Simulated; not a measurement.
# Phonons of La₃In

La₃In (space group Pm3̄m, No. 221), with a = 4.964 Å. The plot shows phonons computed with PBEsol by linear response on a 2 × 2 × 2 mesh of wavevectors (a plane-wave cutoff of 420 eV and 6 × 6 × 6 k-points), at the computed lattice constants.

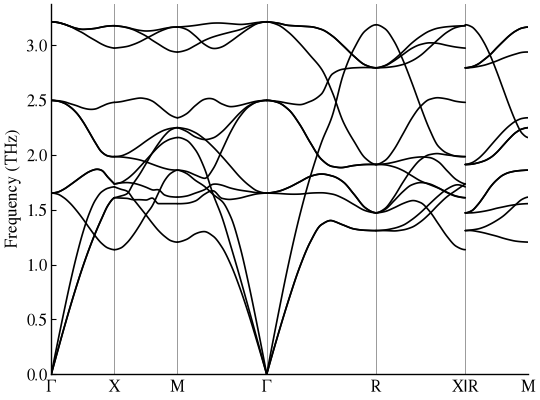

**What do the slopes of the acoustic branches at Γ tell?** The slopes of the acoustic branches next to Γ give speeds of sound towards X of 2.1 km/s for the two transverse waves and 2.9 km/s for the longitudinal one.

**What is the highest frequency on the path, in THz and in cm⁻¹?** 3.21 THz, which is 107 cm⁻¹.

**How many atoms does the primitive cell hold, judging by the number of branches?** Four: there are 12 branches, three for each atom.

**Which of the acoustic branches coincide along a line from Γ?** Along Γ–R, for example, the two lowest branches coincide: they are the transverse acoustic pair, which reaches 1.31 THz at R.

Run time: 3.7 min on 8 threads of Arm Neoverse V2, shared host (DFPT phonons and electron-phonon coupling, PBEsol, La3In, 4 atoms, k-mesh 6×6×6, cutoff 420 eV, q-mesh 2×2×2, dense mesh 8×8×8).
